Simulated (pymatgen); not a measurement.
# YbAgGe: neutron powder diffraction

YbAgGe is hexagonal, space group P6̄2m (No. 189). This is a computed pattern, not a measured one: kinematic neutron intensities for neutrons of 1.1545 Å from 2° to 50°, with the atoms at rest, nuclear scattering alone. Lines under 2 % of the strongest are left out.

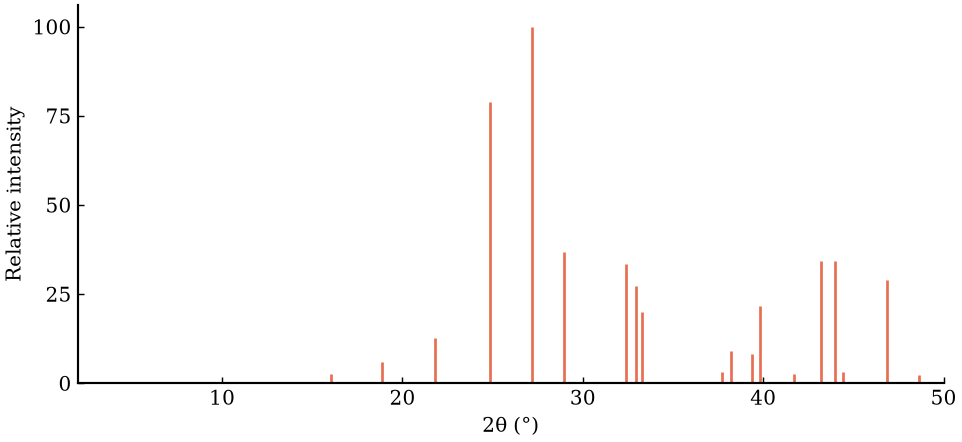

**What d belongs to the highest line, at 2θ = 27.17°?** d = λ / (2 sin θ) = 1.1545 / (2 × sin 13.585°) = 2.458 Å; the planes are (201).

**Where would the line at 46.88° stand with neutrons of 1.54 Å?** The spacing stays at 1.451 Å, so sin θ = 1.54 / (2 × 1.451) = 0.5307 and 2θ = 64.1°.

**(210) stands at 28.96° and (002) at 32.40°. What are a and c of this hexagonal cell?** (210) gives a = d√(4(h² + hk + k²)/3) = 2.308 × 3.055 = 7.05 Å; (002) gives c = 2d = 2 × 2.069 = 4.14 Å.

Cost of the run (pymatgen, neutron powder pattern, YbAgGe): 1.2 s of wall time on 1 thread of Arm Neoverse V2, shared host.
